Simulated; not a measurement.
## Ni_B (−2) in a 54-atom cell of BP (F-43m)

How does the lattice of BP (F-43m) respond to Ni_B at charge −2, and which states lie at the filling edge? The model is a cell of 54 host atoms with 1 B taken out and 1 Ni put in.

Method: plane-wave PAW DFT, r2SCAN; relaxation and single points of a defect supercell at fixed charge in a uniform background.

**1. The structure**

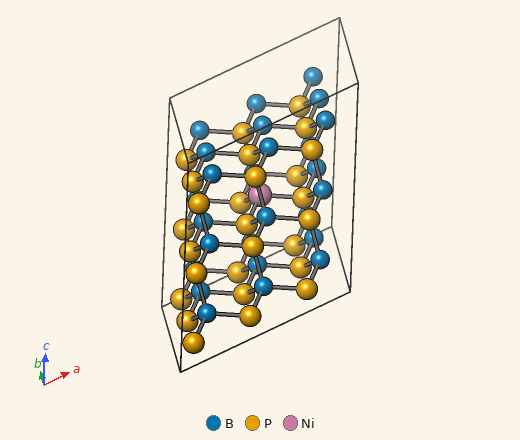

The cell as given, slightly off an axis (boron blue, phosphorus orange, nickel pink).

The cell holds 54 atoms: 26 B, 27 P and 1 Ni. Cell: a = 9.623 Å, b = 9.623 Å, c = 9.623 Å, α = 60.0°, β = 60.0°, γ = 60.0°. It derives from BP (space group F-43m). Nearest the centre at fractional (0.667, 0.333, 0.667): Ni47 at 0.00 Å, P22 at 1.96 Å, P40 at 1.96 Å, P24 at 1.96 Å, P28 at 1.96 Å, B41 at 3.21 Å, B35 at 3.21 Å, B29 at 3.21 Å. The cell carries charge −2.

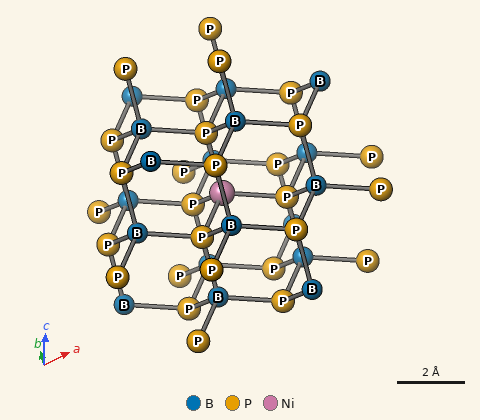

The atoms within 5 Å of the centre.

Known beforehand: the electronic dielectric constant, 9.31, and the static one, 9.42, computed on the host (DFPT, PBEsol, on the r2SCAN cell), and a cell off the functional's own equilibrium shifts the ionic part.

The cell's shortest repeat is 9.6 Å.

The total moment is held at 1 μB.

**2. Relaxation, r2SCAN**

Random displacements of about 0.05 Å break the site symmetry at the start, so that the relaxation can reach a distorted minimum if there is one. Forces are taken on a 2×2×2 shifted mesh. The cell holds 2 electrons more than the neutral one, with a uniform background that keeps it neutral on the whole. The electron count is odd, so at least one spin is unpaired; this run locks the moment at 1 μB.

Contents of qm2_M1.relax/input.yaml:

```yaml
crystal:
  lattice:
    - [0.0, 6.80455623, 6.80455623]
    - [6.80455623, 0.0, 6.80455623]
    - [6.80455623, 6.80455623, 0.0]
  atoms:
    - { symbol: B, position: [0.0, 0.0, 0.0] }
    - { symbol: P, position: [0.25, 0.25, 0.25] }
    - { symbol: B, position: [0.0, 0.0, 0.33333333] }
    - { symbol: P, position: [0.25, 0.25, 0.58333333] }
    - { symbol: B, position: [0.0, 0.0, 0.66666667] }
    - { symbol: P, position: [0.25, 0.25, 0.91666667] }
    - { symbol: B, position: [0.0, 0.33333333, 0.0] }
    - { symbol: P, position: [0.25, 0.58333333, 0.25] }
    - { symbol: B, position: [0.0, 0.33333333, 0.33333333] }
    - { symbol: P, position: [0.25, 0.58333333, 0.58333333] }
    - { symbol: B, position: [0.0, 0.33333333, 0.66666667] }
    - { symbol: P, position: [0.25, 0.58333333, 0.91666667] }
    - { symbol: B, position: [0.0, 0.66666667, 0.0] }
    - { symbol: P, position: [0.25, 0.91666667, 0.25] }
    - { symbol: B, position: [0.0, 0.66666667, 0.33333333] }
    - { symbol: P, position: [0.25, 0.91666667, 0.58333333] }
    - { symbol: B, position: [0.0, 0.66666667, 0.66666667] }
    - { symbol: P, position: [0.25, 0.91666667, 0.91666667] }
    - { symbol: B, position: [0.33333333, 0.0, 0.0] }
    - { symbol: P, position: [0.58333333, 0.25, 0.25] }
    - { symbol: B, position: [0.33333333, 0.0, 0.33333333] }
    - { symbol: P, position: [0.58333333, 0.25, 0.58333333] }
    - { symbol: B, position: [0.33333333, 0.0, 0.66666667] }
    - { symbol: P, position: [0.58333333, 0.25, 0.91666667] }
    - { symbol: B, position: [0.33333333, 0.33333333, 0.0] }
    - { symbol: P, position: [0.58333333, 0.58333333, 0.25] }
    - { symbol: B, position: [0.33333333, 0.33333333, 0.33333333] }
    - { symbol: P, position: [0.58333333, 0.58333333, 0.58333333] }
    - { symbol: B, position: [0.33333333, 0.33333333, 0.66666667] }
    - { symbol: P, position: [0.58333333, 0.58333333, 0.91666667] }
    - { symbol: B, position: [0.33333333, 0.66666667, 0.0] }
    - { symbol: P, position: [0.58333333, 0.91666667, 0.25] }
    - { symbol: B, position: [0.33333333, 0.66666667, 0.33333333] }
    - { symbol: P, position: [0.58333333, 0.91666667, 0.58333333] }
    - { symbol: B, position: [0.33333333, 0.66666667, 0.66666667] }
    - { symbol: P, position: [0.58333333, 0.91666667, 0.91666667] }
    - { symbol: B, position: [0.66666667, 0.0, 0.0] }
    - { symbol: P, position: [0.91666667, 0.25, 0.25] }
    - { symbol: B, position: [0.66666667, 0.0, 0.33333333] }
    - { symbol: P, position: [0.91666667, 0.25, 0.58333333] }
    - { symbol: B, position: [0.66666667, 0.0, 0.66666667] }
    - { symbol: P, position: [0.91666667, 0.25, 0.91666667] }
    - { symbol: B, position: [0.66666667, 0.33333333, 0.0] }
    - { symbol: P, position: [0.91666667, 0.58333333, 0.25] }
    - { symbol: B, position: [0.66666667, 0.33333333, 0.33333333] }
    - { symbol: P, position: [0.91666667, 0.58333333, 0.58333333] }
    - { symbol: Ni, position: [0.66666667, 0.33333333, 0.66666667], spin: 1.0 }
    - { symbol: P, position: [0.91666667, 0.58333333, 0.91666667] }
    - { symbol: B, position: [0.66666667, 0.66666667, 0.0] }
    - { symbol: P, position: [0.91666667, 0.91666667, 0.25] }
    - { symbol: B, position: [0.66666667, 0.66666667, 0.33333333] }
    - { symbol: P, position: [0.91666667, 0.91666667, 0.58333333] }
    - { symbol: B, position: [0.66666667, 0.66666667, 0.66666667] }
    - { symbol: P, position: [0.91666667, 0.91666667, 0.91666667] }
  host:
    repeats: [3, 3, 3]
    atoms:
      - { symbol: B, position: [0.0, 0.0, 0.0] }
      - { symbol: P, position: [0.75, 0.75, 0.75] }
total_charge: -2
basis:
  ecutwfc: 500
  xc_grid: 2
hamiltonian:
  xc: r2scan
  pseudopotentials: { kind: paw, paw: { folder: soft_1 } }
kpoints:
  mp_grid: { grid: [2, 2, 2], shift: [0.5, 0.5, 0.5] }
magnetization:
  spin_polarized: true
  initial_magnetization: 1
  spin_locking: { lock_magnetization: hard }
scf:
  occupations: { method: fixed }
  max_iter: 100
output:
  forces: true
  charged_corrections:
    epsilon: 9.31
    static_epsilon: 9.42
    defect_position: [0.666667, 0.333333, 0.666667]
relax:
  f_tol: 0.02
  max_steps: 80
  random_displacement: { amplitude: 0.05, seed: 7703 }
checkpoint:
  write: "../qm2_M1.relax.run"
  compress: false
  write_wavefunctions: true
  write_every: 100000
```

On the command line:

```sh
dft run input.yaml --threads 4 --pin off --max-ram 7536MiB --backend cpu --events-out ev --progress --plain --runs-dir out
```

Numbers of over 12 decimals in the logs are rounded to 6 here.

The log of the run:

```text
[... repeated set-up lines and file paths are left out, and long positions are rounded to six places ...]
Warning: This run holds its total moment fixed (magnetization.spin_locking.lock_magnetization: hard) and mixes its density by anderson or broyden (scf.mixing.algorithm, typed or taken by auto). [...]
Engine: dft, aarch64-unknown-linux-gnu
Pseudopotentials: kind: paw
Pseudopotential: B, paw, valence charge 3, recommended cutoff 500 eV (meta_gga), soft_1/B.paw
Pseudopotential: P, paw, valence charge 5, recommended cutoff 500 eV (meta_gga), soft_1/P.paw
Pseudopotential: Ni, paw, valence charge 18, recommended cutoff 500 eV (meta_gga), soft_1/Ni.paw
Functional definition: r2SCAN
  parameter k0 = 0.174
  parameter k1 = 0.065
  parameter a1 = 4.9479
  exchange = r2scan_x(k0 = k0, k1 = k1, a1 = a1)
  correlation = r2scan_c
Crystal: 54 atoms, lattice volume = 630.129 Å³
Basis set: ecut = 500 eV, 16049 PW (Γ), exchange–correlation on 144×144×144 points (8 copies of the dense FFT grid, shifted against one another)
Bands: 171, of which v1, the nominal top of the filled ones, is band 117 counted from 1 (116 counted from 0)
Symmetry: 1 space group operations
k-points: 4 of 8 (time reversal used)
Non-local potential: B, projectors of the file, l = 0: 2, l = 1: 2, l = 2: 1
Non-local potential: P, projectors of the file, l = 0: 2, l = 1: 2, l = 2: 1
Non-local potential: Ni, projectors of the file, l = 0: 3, l = 1: 2, l = 2: 3, l = 3: 1
PAW form: soft (Blöchl's): semilocal exchange-correlation on the pseudo side does not see the compensation charge
PAW frozen core: B, regenerated for the run's functional (the file was generated under x = pbe(κ = 0.804, μ = 0.219515), c = pbe(β = 0.066725))
PAW frozen core: P, regenerated for the run's functional (the file was generated under x = pbe(κ = 0.804, μ = 0.219515), c = pbe(β = 0.066725))
PAW frozen core: Ni, regenerated for the run's functional (the file was generated under x = pbe(κ = 0.804, μ = 0.219515), c = pbe(β = 0.066725))
PAW one-centre angular grid: B, 302 points (default); XC on 223 of its mesh's 2233 points in the sphere
PAW one-centre angular grid: P, 302 points (default); XC on 160 Gauss nodes
PAW one-centre angular grid: Ni, 590 points (default); XC on 160 Gauss nodes
Initial density: superposition of atomic densities (chi_scale 0.1, normalization cell)
Starting moments: Σ|m| = 1 μB on 1 of 54 sites
Initial wavefunctions: pseudopotential atomic-orbital guess
Functional: x = r2scan, c = r2scan; τ floored in thin density (d = 2e-4 eV/Å³)
SCF iter   1: F=—  HF=-30423.160282 eV  |F-HF|=—  |Δ(HF+E_count)|=         —  Δρ=4.58e-2 (↑4.58e-2 ↓4.21e-2)  dr2=4.89e1  dr2_τ=1.46e0  dr2_m=4.44e-1  M=1.000 μB ∫|m|=1.030 μB  β_m=1.20  ethr=3.10e-3  ⟨swp⟩=5.8  Hψ=4942  notcnv=0  defer=389
preconditioner: auto → Resta (q_TF=auto, 2.311 Å⁻¹)  ε∞=4.7  [insulator: Δε(μ)=0.020 eV  Ē_g=11.512 eV  n_scr=136 (ndim 8)  ℏωp=22.2 eV  f_vac=0.000  ε∞_Penn≈4.7]
spin=Collinear: Resta preconditioning applied to the charge; magnetization (m = ρ↑ − ρ↓) channel mixes plain (no charge-response kernel on spin).
SCF iter   2: F=—  HF=-30417.196664 eV  |F-HF|=—  |Δ(HF+E_count)|=    5.96e0  Δρ=2.96e-2 (↑2.94e-2 ↓2.96e-2)  dr2=2.29e1  dr2_τ=5.00e-2  dr2_m=7.17e-3  M=1.000 μB ∫|m|=1.082 μB  β_m=1.20  ethr=3.10e-3  ⟨swp⟩=2.5  Hψ=2409  notcnv=0  defer=398  κ⁻¹=1.0e0(r=1)
SCF iter   3: F=—  HF=-30414.529657 eV  |F-HF|=—  |Δ(HF+E_count)|=    2.67e0  Δρ=2.11e-2 (↑1.83e-2 ↓2.11e-2)  dr2=7.49e0  dr2_τ=1.88e-2  dr2_m=2.75e-2  M=1.000 μB ∫|m|=1.155 μB  β_m=1.20  ethr=3.10e-3  ⟨swp⟩=3.6  Hψ=1997  notcnv=0  defer=415  κ⁻¹=6.4e-1(r=2)
SCF iter   4: F=—  HF=-30413.893270 eV  |F-HF|=—  |Δ(HF+E_count)|=   6.36e-1  Δρ=8.96e-3 (↑7.19e-3 ↓8.96e-3)  dr2=1.54e0  dr2_τ=4.82e-3  dr2_m=2.46e-2  M=1.000 μB ∫|m|=1.110 μB  β_m=1.20  ethr=3.10e-3  ⟨swp⟩=2.5  Hψ=1786  notcnv=0  defer=396  κ⁻¹=6.8e-2(r=3)
SCF iter   5: F=—  HF=-30413.837848 eV  |F-HF|=—  |Δ(HF+E_count)|=   5.54e-2  Δρ=4.17e-3 (↑4.17e-3 ↓4.14e-3)  dr2=4.74e-1  dr2_τ=1.18e-3  dr2_m=2.08e-4  M=1.000 μB ∫|m|=1.095 μB  β_m=1.20  ethr=6.61e-4  ⟨swp⟩=2.0  Hψ=1045  notcnv=0  defer=419  κ⁻¹=8.5e-3(r=4)
SCF iter   6: F=—  HF=-30413.834184 eV  |F-HF|=—  |Δ(HF+E_count)|=   3.66e-3  Δρ=1.47e-3 (↑1.47e-3 ↓1.14e-3)  dr2=2.96e-2  dr2_τ=3.81e-4  dr2_m=5.50e-4  M=1.000 μB ∫|m|=1.080 μB  β_m=1.20  ethr=2.03e-4  ⟨swp⟩=3.2  Hψ=1965  notcnv=0  defer=420  κ⁻¹=9.1e-4(r=5)
SCF iter   7: F=—  HF=-30413.836981 eV  |F-HF|=—  |Δ(HF+E_count)|=   2.80e-3  Δρ=7.37e-4 (↑7.20e-4 ↓7.37e-4)  dr2=7.80e-3  dr2_τ=1.82e-4  dr2_m=7.43e-6  M=1.000 μB ∫|m|=1.082 μB  β_m=1.20  ethr=1.27e-5  ⟨swp⟩=3.1  Hψ=1880  notcnv=0  defer=420  κ⁻¹=6.2e-5(r=6)
SCF iter   8: F=—  HF=-30413.841164 eV  |F-HF|=—  |Δ(HF+E_count)|=   4.18e-3  Δρ=1.62e-4 (↑1.62e-4 ↓1.49e-4)  dr2=3.80e-4  dr2_τ=8.48e-6  dr2_m=9.28e-6  M=1.000 μB ∫|m|=1.086 μB  β_m=1.20  ethr=3.35e-6  ⟨swp⟩=2.2  Hψ=2139  notcnv=0  defer=420  κ⁻¹=5.9e-6(r=7)
SCF iter   9: F=—  HF=-30413.841294 eV  |F-HF|=—  |Δ(HF+E_count)|=   1.30e-4  Δρ=1.04e-4 (↑9.92e-5 ↓1.04e-4)  dr2=1.85e-4  dr2_τ=1.04e-6  dr2_m=7.40e-7  M=1.000 μB ∫|m|=1.084 μB  β_m=1.20  ethr=1.63e-7  ⟨swp⟩=3.2  Hψ=2311  notcnv=0  defer=420  κ⁻¹=3.0e-6(r=8)
SCF iter  10: F=—  HF=-30413.841331 eV  |F-HF|=—  |Δ(HF+E_count)|=   3.71e-5  Δρ=5.20e-5 (↑3.17e-5 ↓5.20e-5)  dr2=3.57e-5  dr2_τ=2.03e-7  dr2_m=1.37e-6  M=1.000 μB ∫|m|=1.082 μB  β_m=1.20  ethr=7.96e-8  ⟨swp⟩=2.2  Hψ=1839  notcnv=0  defer=420  κ⁻¹=5.1e-7(r=8)
SCF iter  11: F=—  HF=-30413.841333 eV  |F-HF|=—  |Δ(HF+E_count)|=   1.93e-6  Δρ=2.74e-5 (↑1.65e-5 ↓2.74e-5)  dr2=1.05e-5  dr2_τ=8.69e-8  dr2_m=3.53e-7  M=1.000 μB ∫|m|=1.082 μB  β_m=1.20  ethr=4.29e-9  ⟨swp⟩=5.0  Hψ=3965  notcnv=0  κ⁻¹=2.3e-7(r=8)
SCF iter  12: F=—  HF=-30413.841334 eV  |F-HF|=—  |Δ(HF+E_count)|=   1.22e-6  Δρ=2.15e-5 (↑1.33e-5 ↓2.15e-5)  dr2=6.93e-6  dr2_τ=4.80e-8  dr2_m=1.46e-7  M=1.000 μB ∫|m|=1.082 μB  β_m=1.20  ethr=4.29e-9  ⟨swp⟩=4.4  Hψ=3398  notcnv=0  κ⁻¹=1.9e-7(r=8)
SCF iter  13: F=—  HF=-30413.841335 eV  |F-HF|=—  |Δ(HF+E_count)|=   4.66e-7  Δρ=1.46e-5 (↑9.11e-6 ↓1.46e-5)  dr2=3.08e-6  dr2_τ=1.63e-8  dr2_m=5.94e-8  M=1.000 μB ∫|m|=1.082 μB  β_m=1.20  ethr=2.97e-9  ⟨swp⟩=4.6  Hψ=3559  notcnv=0  κ⁻¹=2.0e-7(r=8)
SCF iter  14: F=-30413.841335 eV  HF=-30413.841335 eV  |F-HF|=1.08e-7  |Δ(HF+E_count)|=   4.04e-7  Δρ=3.65e-6 (↑3.65e-6 ↓3.00e-6)  dr2=1.72e-7  dr2_τ=2.29e-9  dr2_m=1.65e-8  M=1.000 μB ∫|m|=1.082 μB  ethr=1.32e-9  ⟨swp⟩=4.6  Hψ=3607  notcnv=0
SCF 1 converged in 14 iterations: F = -30413.841335 eV  dr2 = 1.72e-7
[...]
SCF iter   5: F=—  HF=-30416.057658 eV  |F-HF|=—  |Δ(HF+E_count)|=   1.62e-4  Δρ=2.29e-5 (↑2.29e-5 ↓2.29e-5)  dr2=7.18e-6  dr2_τ=7.97e-8  dr2_m=1.02e-7  M=1.000 μB ∫|m|=1.109 μB  β_m=1.20  ethr=1.31e-8  ⟨swp⟩=2.9  Hψ=1940  notcnv=0  defer=396  κ⁻¹=1.4e-3(r=4)
SCF iter   6: F=—  HF=-30416.057664 eV  |F-HF|=—  |Δ(HF+E_count)|=   5.64e-6  Δρ=1.54e-5 (↑1.10e-5 ↓1.54e-5)  dr2=2.54e-6  dr2_τ=1.35e-8  dr2_m=7.24e-8  M=1.000 μB ∫|m|=1.109 μB  β_m=1.20  ethr=3.08e-9  ⟨swp⟩=3.0  Hψ=1941  notcnv=0  defer=396  κ⁻¹=8.0e-4(r=5)
SCF iter   7: F=—  HF=-30416.057666 eV  |F-HF|=—  |Δ(HF+E_count)|=   1.93e-6  Δρ=1.10e-5 (↑5.82e-6 ↓1.10e-5)  dr2=1.13e-6  dr2_τ=6.58e-9  dr2_m=9.09e-8  M=1.000 μB ∫|m|=1.109 μB  β_m=1.20  ethr=1.09e-9  ⟨swp⟩=2.9  Hψ=1948  notcnv=0  defer=396  κ⁻¹=2.6e-4(r=6)
SCF iter   8: F=—  HF=-30416.057667 eV  |F-HF|=—  |Δ(HF+E_count)|=   1.10e-6  Δρ=5.41e-6 (↑3.33e-6 ↓5.41e-6)  dr2=3.82e-7  dr2_τ=1.98e-9  dr2_m=2.15e-8  M=1.000 μB ∫|m|=1.109 μB  β_m=1.20  ethr=4.86e-10  ⟨swp⟩=3.0  Hψ=1958  notcnv=0  defer=396  κ⁻¹=1.5e-5(r=7)
SCF iter   9: F=—  HF=-30416.057667 eV  |F-HF|=—  |Δ(HF+E_count)|=   2.71e-7  Δρ=2.62e-6 (↑2.33e-6 ↓2.62e-6)  dr2=1.37e-7  dr2_τ=5.84e-10  dr2_m=6.33e-10  M=1.000 μB ∫|m|=1.109 μB  β_m=1.20  ethr=1.64e-10  ⟨swp⟩=3.0  Hψ=1955  notcnv=0  defer=396  κ⁻¹=8.7e-6(r=8)
SCF iter  10: F=-30416.057667 eV  HF=-30416.057667 eV  |F-HF|=4.17e-9  |Δ(HF+E_count)|=   6.44e-8  Δρ=1.04e-6 (↑1.04e-6 ↓9.79e-7)  dr2=1.38e-8  dr2_τ=1.57e-10  dr2_m=3.53e-10  M=1.000 μB ∫|m|=1.109 μB  ethr=4.29e-11  ⟨swp⟩=5.0  Hψ=4315  notcnv=0
SCF 7 converged in 10 iterations: F = -30416.057667 eV  dr2 = 1.38e-8
relax step   7: F+E_penalty+E_count = -30416.05766739 eV  Δ(F+E_penalty+E_count) = -2.302e-4 eV  max|allowed force component| = 1.594e-2 eV/Å  Δτ_max = 0.0084 Å  (10 SCF iters, accepted)
NSCF: frozen V_eff on 4 k-points
the band table was solved once a step of the walk had ended and its energy, with any forces and stress, was formed, with the checks that follow a solve (7766 applications of the Hamiltonian). They found nothing against the state; [...]
iter 1 solved again at ethr=5.92e-12 eV; its pass at ethr=3.10e-3 eV (dr2=1.38e-8 eV) is discarded
SCF iter   1: F=—  HF=-30416.057667 eV  |F-HF|=—  |Δ(HF+E_count)|=         —  Δρ=1.04e-6 (↑1.04e-6 ↓9.79e-7)  dr2=1.38e-8  dr2_τ=1.57e-10  dr2_m=3.52e-10  M=1.000 μB ∫|m|=1.109 μB  β_m=1.20  ethr=5.92e-12  ⟨swp⟩=1.0  Hψ=3808  notcnv=0
SCF iter   2: F=-30416.057667 eV  HF=-30416.057667 eV  |F-HF|=2.26e-9  |Δ(HF+E_count)|=   3.13e-9  Δρ=7.25e-7 (↑7.25e-7 ↓7.18e-7)  dr2=8.13e-9  dr2_τ=6.29e-11  dr2_m=2.41e-11  M=1.000 μB ∫|m|=1.109 μB  ethr=5.92e-12  ⟨swp⟩=3.0  Hψ=3264  notcnv=0
SCF 8 converged in 2 iterations: F = -30416.057667 eV  dr2 = 8.13e-9
NSCF: frozen V_eff on 4 k-points
the band table was solved once a step of the walk had ended and its energy, with any forces and stress, was formed, with the checks that follow a solve (5025 applications of the Hamiltonian). They found nothing against the state; [...]
SCF converged after 2 iterations
Stability not checked: this state was not tested for a lower state beside it, because the mixer in use, unlike msr1, does not test its closes by its own steps (another_mixer; see scf.mixing.algorithm and scf.lower_state_search)
Magnetization: 1.0000 μB (117.0000 up, 116.0000 down)
Absolute magnetization: 1.1105 μB (∫|ρ↑−ρ↓|, with the PAW one-centre terms)
Spin contamination: 0.0109 ħ² per cell (⟨S²⟩ above its minimum at these occupations)
Per-site moments (μB) at R_I (Å): [(-0.000473582, 0.810857), (0.012969, 0.803047), (0.000258407, 0.811375), [... 51 left out ...]
Free energy (F): -30416.057667 eV
Harris-Foulkes:  -30416.057667 eV  (|F-HF|=2.26e-9)
Internal energy: -30416.057667 eV  (E = F + TS)
E sigma→0 (E₀):  -30416.057667 eV
Fermi energy:    10.955544 (↑ 10.649332, ↓ 10.955544) eV
--- Per-component energies (eV) ---
  E_band       = 108.166462
  E_kinetic    = 3603.629208
  E_local      = -7210.312322  (includes V_loc(G=0)·N_el)
  E_nonlocal   = 933.495019
  E_hartree    = 3322.252595
  E_xc         = -2845.691708
  E_vxc        = -3102.702984  (∫ρ·V_xc dr)
  E_paw        = -19023.981692  (= ΣΔE_a)
  E_vpaw       = -905.447881  (= ΣTr[D̂ρ^β])
  E_aug_tail   = 0.000492  (compensation charges beyond the density's cutoff)
  E_vtau       = 144.998572  (kinetic-family band-sum trace: ∫τ·v_τ [+ j·A + Jᵃ·Aᵃ] dr)
  E_ewald      = -9192.216954
  E_core_change = -3.232306  (= ΣΔE_core)
  E_smearing   = -0.000000  (= −TS)
  E_closure    = 0.000000  (closes the sum)
  E_deformation_potential = -33.004043  (in the stress; not in F)
  Σ components = -30416.057667   (vs F -30416.057667, Δ=0.00e0)
--- Forces (eV/Å), atoms counted from 1 ---
  atom   1  B     -0.00016471    -0.00105225     0.00027649
  atom   2  P     -0.00363435    -0.00147533     0.00120566
  [... 19 atoms left out ...]
  atom  22  P      0.01170239     0.00253121    -0.00535099
  [... 1 atom left out ...]
  atom  24  P      0.00572591    -0.00576396    -0.01028057
  atom  25  B     -0.00195392     0.00502290     0.00196270
  [... 2 atoms left out ...]
  atom  28  P      0.00591301    -0.00325671    -0.00302094
  atom  29  B     -0.00502853    -0.00480913    -0.00538726
  [... 5 atoms left out ...]
  atom  35  B     -0.00260237     0.00369445     0.00443263
  [... 4 atoms left out ...]
  atom  40  P      0.00237942     0.00030393     0.00500888
  atom  41  B     -0.00300261     0.00108120    -0.00351203
  [... 3 atoms left out ...]
  atom  45  B     -0.00725831    -0.00503180     0.00564794
  [... 1 atom left out ...]
  atom  47  Ni    -0.01596179     0.00842224     0.01561515
  [... 7 atoms left out ...]
  max |Σ_I F_I| component: 4.05e-3 eV/Å
--- Charged-cell corrections in eV (Makov–Payne, q = -2.000 e, ε = 9.420) ---
  F (periodic)     = -30416.057667  (uncorrected; the corrections below are reported, never added to it)
  E_corr1          = +1.029977  (monopole, q²α_M/2εL)
  F Makov-Payne    = -30415.027691  (F + E_corr1; no measured alignment; for a localised charge, not one spread in a band: unchecked)
  no potential alignment in this run, which stands beside a crystal: run the host's input off dft write-host-input, and read the two finished runs by dft place-levels (neither reads a slab, a wire or a sheet, whose cell leaves a vacuum)
--- Band table (eV; the first three rows and the last of 8) ---
  k-point 0 ↑: bands = ["-96.8545", "-55.9161", "-55.8368", "-55.5615", [... 163 left out ...] "15.8460", "15.9585", "15.9640", "15.9855"]
  k-point 1 ↑: bands = ["-96.8545", "-55.9161", "-55.8368", "-55.5615", [... 163 left out ...] "15.7912", "15.9485", "15.9962", "16.0041"]
  [... further k-points left out ...]
--- Relaxed structure (7 steps of the walk, 6 accepted, 0 SCFs on fresh bases) ---
  F+E_penalty+E_count = -30416.05766739 eV   max|allowed force component| = 1.594e-2 eV/Å
  atoms:
    - { symbol: B, position: [0.000592, 0.000236, -0.000182] }
    - { symbol: P, position: [0.249471, 0.251042, 0.248968] }
    [... 19 atoms left out ...]
    - { symbol: P, position: [0.578570, 0.243597, 0.577363] }
    [... 1 atom left out ...]
    - { symbol: P, position: [0.583976, 0.246944, 0.924399] }
    - { symbol: B, position: [0.335685, 0.332035, 0.001228] }
    [... 2 atoms left out ...]
    - { symbol: P, position: [0.580231, 0.597735, 0.579178] }
    - { symbol: B, position: [0.332990, 0.331516, 0.664269] }
    [... 5 atoms left out ...]
    - { symbol: B, position: [0.333623, 0.670814, 0.664652] }
    [... 4 atoms left out ...]
    - { symbol: P, position: [0.923822, 0.247454, 0.583300] }
    - { symbol: B, position: [0.665193, -0.000918, 0.664332] }
    [... 3 atoms left out ...]
    - { symbol: B, position: [0.665076, 0.331477, 0.332137] }
    [... 1 atom left out ...]
    - { symbol: Ni, position: [0.661234, 0.336790, 0.662398] }
    [... 7 atoms left out ...]
```

Run time: 9.5 min. Hardware: 4 threads of Arm Neoverse V1, shared host; peak memory 3.7 GiB; 37 min of CPU time.

[end of part 1 of 2]

[Logs are printed without paths, hosts, clocks, repeated set-up lines and the standing remarks that a program may print on its own settings, such as how far it seeks lower states.]

[Hosts, paths, dates, database ids (printed as entryN), source tags and the programs' standing remarks are cut or masked in the printed files.]

[A defect's name tells the site on which it was built; relaxed atoms can leave that site.]

[For some hosts the program warned that the k-mesh of the response run may be too coarse for force constants and the static dielectric constant; such warnings are not shown here.]
